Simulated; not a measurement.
The input:

```
crystal:
  lattice:
    - [5.6574267962, 0.0, 0.0]
    - [-2.8287133981, 4.8994753256, 0.0]
    - [0.0, 0.0, 24.184187045]
  atoms:
    - { symbol: F, position: [0.1666666667, 0.3333333333, 0.3307946629] }
    - { symbol: F, position: [0.1666666667, 0.8333333333, 0.3307946629] }
    - { symbol: F, position: [0.6666666667, 0.3333333333, 0.3307946629] }
    - { symbol: F, position: [0.6666666667, 0.8333333333, 0.3307946629] }
    - { symbol: Li, position: [0.3333333333, 0.1666666667, 0.3785455923] }
    - { symbol: Li, position: [0.3333333333, 0.6666666667, 0.3785455923] }
    - { symbol: Li, position: [0.8333333333, 0.1666666667, 0.3785455923] }
    - { symbol: Li, position: [0.8333333333, 0.6666666667, 0.3785455923] }
    - { symbol: F, position: [0.5, 0.5, 0.4262965217] }
    - { symbol: F, position: [0.5, 0.0, 0.4262965217] }
    - { symbol: F, position: [0.0, 0.5, 0.4262965217] }
    - { symbol: F, position: [0.0, 0.0, 0.4262965217] }
    - { symbol: Li, position: [0.6659512183, 0.3332637191, 0.4677485124] }
    - { symbol: Li, position: [0.6659785806, 0.8324962004, 0.4677450212] }
    - { symbol: Li, position: [0.1671125846, 0.333455121, 0.4673350114] }
    - { symbol: Li, position: [0.1687805768, 0.8343496198, 0.4667371944] }
    - { symbol: F, position: [0.8227779947, 0.6611003632, 0.5317058486] }
    - { symbol: F, position: [0.8285661083, 0.1641766342, 0.5276639226] }
    - { symbol: F, position: [0.3340296044, 0.6668828973, 0.5193163038] }
    - { symbol: F, position: [0.3340958396, 0.1670000167, 0.5193055691] }
    - { symbol: Li, position: [0.0242578053, 0.5094986717, 0.5688934431] }
    - { symbol: Li, position: [0.0244331874, 0.01411682, 0.5689201298] }
    - { symbol: Li, position: [0.4735992683, 0.4866645356, 0.5617747941] }
    - { symbol: Li, position: [0.4871032601, -0.0065348645, 0.5577953142] }
basis:
  ecutwfc: 420
kpoints:
  mp_grid: { grid: [3, 3, 1] }
hamiltonian:
  xc: pbe
  dispersion: d3bj
scf:
  occupations: { method: gaussian, width: 0.05 }
output:
  forces: true
  eigenvalues: true
  write_density: true
  volumetric_format: npy
efield:
  axis: 3
  dipole_correction: true
  ramp_width: 0.04
```

Run as:
```bash
dft run input.yaml --threads 2 --pin off --max-ram 5120MiB --backend cpu --events-out ev --progress --plain --runs-dir out
```

What does the potential across the slab give for the work function?

The work function is 4.34 eV at the right face and 11.07 eV at the left. The vacuum level is 6.73 eV higher at the left than at the right, so the slab carries a dipole along its normal; the ramp in the vacuum, at or near the edge of the plot, is the dipole correction that keeps each side flat. The outermost atoms are 5.8 Å apart, which leaves 18.4 Å of vacuum in a cell 24.2 Å high.

The atoms aren't at rest in this cell (largest force 2.1 eV/Å), so the relaxed material can differ.

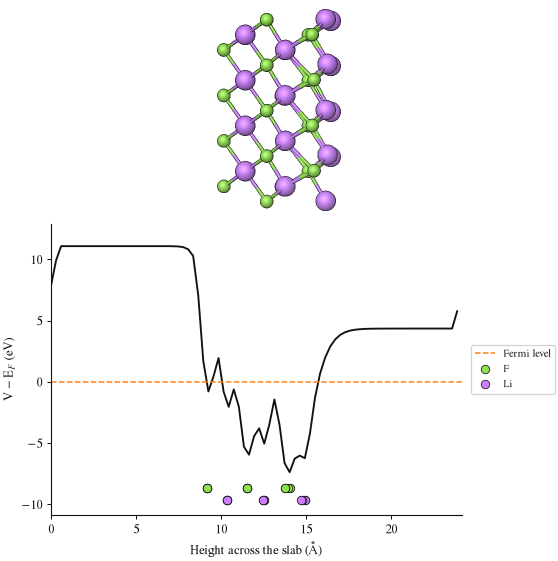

Plane-averaged electrostatic potential energy of an electron across the slab; circles at the bottom mark the heights of the atoms. The structure is drawn too.

Run time: the PBE+D3(BJ) single point behind this (24 atoms in its input) took 25 s of wall time on 2 threads of Arm Neoverse V1, with a peak memory of 0.93 GiB. The host was shared, and the program was a development build.
